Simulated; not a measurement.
SiH6O2: geometry relaxation (part 1 of 2)

- system: SiH6O2, SMILES O.[SiH3]O
- method: RKS PBE0-D4/def2-TZVP

Figures and captions count atoms from 1; the log counts them from 0 in places.

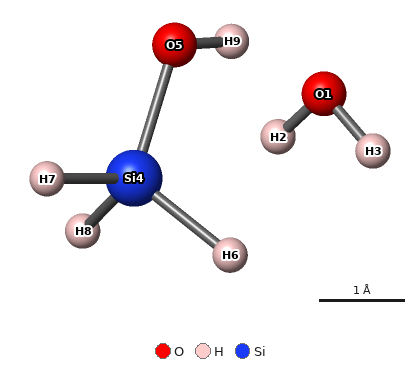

Fig. 1: The starting structure (ball-and-stick view, seen at a tilt; atoms are numbered from 1 in the order of the input).

Input
```yaml
crystal:
  periodic: [false, false, false]
  atoms:
    - {symbol: O, position_ang: [0.106189, -0.068859, -2.034590]}
    - {symbol: H, position_ang: [-0.868889, -0.043841, -1.991652]}
    - {symbol: H, position_ang: [0.314635, -1.014153, -1.908918]}
    - {symbol: Si, position_ang: [-0.063679, 0.051294, 1.304413]}
    - {symbol: O, position_ang: [0.859116, 1.066779, 0.354445]}
    - {symbol: H, position_ang: [0.318696, -1.407689, 1.157507]}
    - {symbol: H, position_ang: [0.134310, 0.454576, 2.734924]}
    - {symbol: H, position_ang: [-1.543165, 0.127245, 0.984967]}
    - {symbol: H, position_ang: [0.742787, 0.834547, -0.600996]}
basis:
  gaussian: {orbitals: def2-TZVP}
hamiltonian: {xc: pbe0, dispersion: d4}
relax: {f_tol: 0.005, max_steps: 200}
```

Launched with:
```bash
dft run in.yaml --threads 4 --pin off --events-out ev --progress --plain --max-ram 9574MiB
```

The program's output
```
Functional definition: PBE0
  name "PBE0"
  cite "Adamo & Barone, J. Chem. Phys. 110, 6158 (1999) doi:10.1063/1.478522"
  cite "Perdew, Burke & Ernzerhof, Phys. Rev. Lett. 77, 3865 (1996) doi:10.1103/PhysRevLett.77.3865"
  parent pbe
  parameter a = 0.25
  parameter kappa = 0.804
  parameter beta = 0.06672455060314922
  exchange = (1 - a)*pbe_x(kappa = kappa, mu = beta*pi^2/3) + a*exact_x
  correlation = pbe_c(beta = beta)
834 factors; their error is unknown
mean field evaluation 1: about -12057.6770 eV, gradient 6.7e1 eV
mean field evaluation 2: about -12045.1127 eV, gradient 1.1e2 eV
mean field evaluation 4: about -12064.6812 eV, gradient 6.1e0 eV
mean field evaluation 8: about -12064.7385 eV, gradient 1.7e-2 eV
mean field evaluation 16: about -12064.7784 eV, gradient 5.5e-5 eV
mean field -12064.77838226 eV, -443.3724277477 hartree, gradient 5.5e-5 eV, S^2 0.000000; 0 other end points of the search recorded, 0 dependent functions left out
the calculation of the forces begins
reference -12064.77841019 eV, -443.3724287740 hartree; 18, 18 occupied and 117, 117 virtual orbitals, 834 factors
relax step   1: F+E_penalty+E_count = -12064.87127588 eV  Δ(F+E_penalty+E_count) = +0.000e0 eV  max|allowed force component| = 8.301e-1 eV/Å  Δτ_max = 0.0000 Å  (25 SCF iters, accepted)
these checks for a lower state are left out or cut short: starts, cluster_reference, orbital_swaps, neighbouring_geometries, increment
834 factors; their error is unknown
mean field -12064.82633868 eV, -443.3741901134 hartree, gradient 1.7e-5 eV, S^2 0.000000; 0 other end points of the search recorded, 0 dependent functions left out
the calculation of the forces begins
reference -12064.82636723 eV, -443.3741911628 hartree; 18, 18 occupied and 117, 117 virtual orbitals, 834 factors
relax step   2: F+E_penalty+E_count = -12064.91669525 eV  Δ(F+E_penalty+E_count) = -4.542e-2 eV  max|allowed force component| = 8.293e-1 eV/Å  Δτ_max = 0.1652 Å  (28 SCF iters, accepted)
these checks for a lower state are left out or cut short: starts, cluster_reference, orbital_swaps, neighbouring_geometries, increment
834 factors; their error is unknown
mean field -12064.84268997 eV, -443.3747910121 hartree, gradient 1.4e-5 eV, S^2 0.000000; 0 other end points of the search recorded, 0 dependent functions left out
the calculation of the forces begins
reference -12064.84271867 eV, -443.3747920670 hartree; 18, 18 occupied and 117, 117 virtual orbitals, 834 factors
relax step   3: F+E_penalty+E_count = -12064.93233927 eV  Δ(F+E_penalty+E_count) = -1.564e-2 eV  max|allowed force component| = 5.537e-1 eV/Å  Δτ_max = 0.0482 Å  (30 SCF iters, accepted)
these checks for a lower state are left out or cut short: starts, cluster_reference, orbital_swaps, neighbouring_geometries, increment
834 factors; their error is unknown
mean field evaluation 32: about -12064.8217 eV, gradient 1.0e-1 eV
mean field -12064.86082438 eV, -443.3754574395 hartree, gradient 2.0e-5 eV, S^2 0.000000; 0 other end points of the search recorded, 0 dependent functions left out
the calculation of the forces begins
reference -12064.86085356 eV, -443.3754585119 hartree; 18, 18 occupied and 117, 117 virtual orbitals, 834 factors
relax step   4: F+E_penalty+E_count = -12064.94774383 eV  Δ(F+E_penalty+E_count) = -1.540e-2 eV  max|allowed force component| = 1.113e-1 eV/Å  Δτ_max = 0.1489 Å  (28 SCF iters, accepted)
these checks for a lower state are left out or cut short: starts, cluster_reference, orbital_swaps, neighbouring_geometries, increment
834 factors; their error is unknown
mean field -12064.86378246 eV, -443.3755661471 hartree, gradient 1.4e-5 eV, S^2 0.000000; 0 other end points of the search recorded, 0 dependent functions left out
the calculation of the forces begins
reference -12064.86381168 eV, -443.3755672209 hartree; 18, 18 occupied and 117, 117 virtual orbitals, 834 factors
relax step   5: F+E_penalty+E_count = -12064.95005410 eV  Δ(F+E_penalty+E_count) = -2.310e-3 eV  max|allowed force component| = 1.239e-1 eV/Å  Δτ_max = 0.0884 Å  (28 SCF iters, accepted)
these checks for a lower state are left out or cut short: starts, cluster_reference, orbital_swaps, neighbouring_geometries, increment
834 factors; their error is unknown
mean field -12064.86730426 eV, -443.3756955708 hartree, gradient 1.4e-5 eV, S^2 0.000000; 0 other end points of the search recorded, 0 dependent functions left out
the calculation of the forces begins
reference -12064.86733356 eV, -443.3756966477 hartree; 18, 18 occupied and 117, 117 virtual orbitals, 834 factors
relax step   6: F+E_penalty+E_count = -12064.95275401 eV  Δ(F+E_penalty+E_count) = -2.700e-3 eV  max|allowed force component| = 9.038e-2 eV/Å  Δτ_max = 0.0602 Å  (29 SCF iters, accepted)
these checks for a lower state are left out or cut short: starts, cluster_reference, orbital_swaps, neighbouring_geometries, increment
834 factors; their error is unknown
mean field -12064.86904576 eV, -443.3757595698 hartree, gradient 1.4e-5 eV, S^2 0.000000; 0 other end points of the search recorded, 0 dependent functions left out
the calculation of the forces begins
reference -12064.86907517 eV, -443.3757606506 hartree; 18, 18 occupied and 117, 117 virtual orbitals, 834 factors
relax step   7: F+E_penalty+E_count = -12064.95354174 eV  Δ(F+E_penalty+E_count) = -7.877e-4 eV  max|allowed force component| = 1.480e-1 eV/Å  Δτ_max = 0.0755 Å  (29 SCF iters, accepted)
these checks for a lower state are left out or cut short: starts, cluster_reference, orbital_swaps, neighbouring_geometries, increment
834 factors; their error is unknown
mean field evaluation 64: about -12064.8694 eV, gradient 1.4e-5 eV
mean field -12064.86937447 eV, -443.3757716496 hartree, gradient 1.4e-5 eV, S^2 0.000000; 0 other end points of the search recorded, 0 dependent functions left out
the calculation of the forces begins
reference -12064.86940384 eV, -443.3757727290 hartree; 18, 18 occupied and 117, 117 virtual orbitals, 834 factors
relax step   8: F+E_penalty+E_count = -12064.95408653 eV  Δ(F+E_penalty+E_count) = -5.448e-4 eV  max|allowed force component| = 5.290e-2 eV/Å  Δτ_max = 0.0222 Å  (30 SCF iters, accepted)
these checks for a lower state are left out or cut short: starts, cluster_reference, orbital_swaps, neighbouring_geometries, increment
834 factors; their error is unknown
mean field -12064.86959391 eV, -443.3757797139 hartree, gradient 1.4e-5 eV, S^2 0.000000; 0 other end points of the search recorded, 0 dependent functions left out
the calculation of the forces begins
reference -12064.86962326 eV, -443.3757807924 hartree; 18, 18 occupied and 117, 117 virtual orbitals, 834 factors
relax step   9: F+E_penalty+E_count = -12064.95428089 eV  Δ(F+E_penalty+E_count) = -1.944e-4 eV  max|allowed force component| = 1.120e-2 eV/Å  Δτ_max = 0.0101 Å  (31 SCF iters, accepted)
these checks for a lower state are left out or cut short: starts, cluster_reference, orbital_swaps, neighbouring_geometries, increment
834 factors; their error is unknown
mean field -12064.86970808 eV, -443.3757839095 hartree, gradient 1.4e-5 eV, S^2 0.000000; 0 other end points of the search recorded, 0 dependent functions left out
the calculation of the forces begins
reference -12064.86973742 eV, -443.3757849877 hartree; 18, 18 occupied and 117, 117 virtual orbitals, 834 factors
relax step  10: F+E_penalty+E_count = -12064.95435669 eV  Δ(F+E_penalty+E_count) = -7.580e-5 eV  max|allowed force component| = 2.351e-3 eV/Å  Δτ_max = 0.0093 Å  (31 SCF iters, accepted)
these checks for a lower state are left out or cut short: starts, cluster_reference, orbital_swaps, neighbouring_geometries, increment
834 factors; their error is unknown
mean field -12064.86989106 eV, -443.3757906340 hartree, gradient 1.4e-5 eV, S^2 0.000000; 0 other end points of the search recorded, 0 dependent functions left out
the calculation of the forces begins
reference -12064.86992041 eV, -443.3757917127 hartree; 18, 18 occupied and 117, 117 virtual orbitals, 834 factors
relax step  11: F+E_penalty+E_count = -12064.95438854 eV  Δ(F+E_penalty+E_count) = -3.185e-5 eV  max|allowed force component| = 5.480e-3 eV/Å  Δτ_max = 0.0130 Å  (31 SCF iters, accepted)
these checks for a lower state are left out or cut short: starts, cluster_reference, orbital_swaps, neighbouring_geometries, increment
834 factors; their error is unknown
mean field -12064.86996704 eV, -443.3757934261 hartree, gradient 1.4e-5 eV, S^2 0.000000; 0 other end points of the search recorded, 0 dependent functions left out
the calculation of the forces begins
reference -12064.86999640 eV, -443.3757945052 hartree; 18, 18 occupied and 117, 117 virtual orbitals, 834 factors
relax step  12: F+E_penalty+E_count = -12064.95439191 eV  Δ(F+E_penalty+E_count) = -3.373e-6 eV  max|allowed force component| = 3.085e-3 eV/Å  Δτ_max = 0.0064 Å  (31 SCF iters, accepted)
834 factors; their error is unknown
mean field evaluation 96: about -12064.8699 eV, gradient 3.1e-1 eV
```

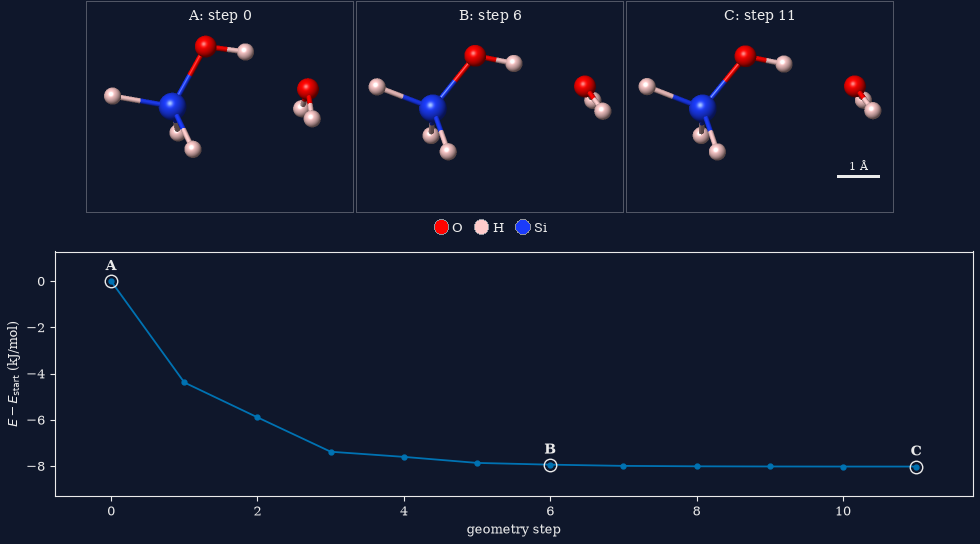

Fig. 2: Frames of the relaxation (ball-and-stick view, seen at a tilt) above the curves, on which the letters mark them (the first geometry is step 0 here and step 1 in the log).

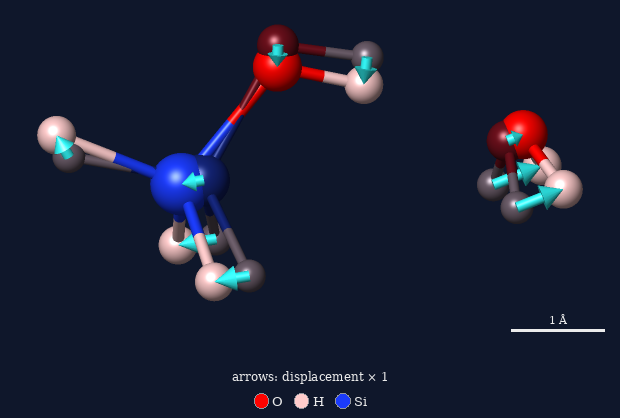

Fig. 3: Start (faint) and end (solid) with the displacements as teal arrows, at true length (ball-and-stick view, seen at a tilt). The two geometries are laid on each other by the best rigid fit. The largest move after the best rigid fit is that of H2, 0.57 Å. By element the largest moves are H 0.57 Å, Si 0.24 Å, O 0.24 Å. Among the contacts that change: Si4–O5 1.669 → 1.635 Å, Si4–H6 1.515 → 1.493 Å, O5–H9 0.990 → 0.971 Å, Si4–H7 1.499 → 1.483 Å. Among the angles that change: Si4–O5–H9 110.0° → 117.0°, H2–O1–H3 103.4° → 106.1°. Over 11 geometry steps the energy falls by 8.02 kJ/mol. The largest force component goes from 0.83 to 0.0031 eV/Å. (Atoms are counted from 1 in the order of the input.)

```
mean field -12064.86996704 eV, -443.3757934261 hartree, gradient 1.4e-5 eV, S^2 0.000000; 1 other end points of the search recorded, 0 dependent functions left out
the calculation of the forces begins
reference -12064.86999640 eV, -443.3757945052 hartree; 18, 18 occupied and 117, 117 virtual orbitals, 834 factors
Total energy: -12064.95442127 eV, -443.3788970619 hartree
Atom 0 at     0.146578    -0.048808    -2.209191 Å, force    -0.000533    -0.000771    -0.000268 eV/Å
Atom 1 at    -0.751987     0.033919    -2.537218 Å, force     0.000675    -0.000419     0.000154 eV/Å
Atom 2 at     0.429494    -0.939980    -2.427517 Å, force    -0.000638     0.001048    -0.000180 eV/Å
Atom 3 at    -0.083919     0.055819     1.545488 Å, force     0.002708     0.003085     0.001146 eV/Å
Atom 4 at     0.695652     0.892626     0.376947 Å, force    -0.000704    -0.001027    -0.002629 eV/Å
Atom 5 at     0.278478    -1.392277     1.541734 Å, force    -0.002766     0.000275    -0.000043 eV/Å
```

Cost: the PBE0-D4/def2-TZVP relaxation behind this (9 atoms in its input) needed 13 s (wall time) on 4 threads of Arm Neoverse V1. The host was shared, so the time is rough. The program was a development build.
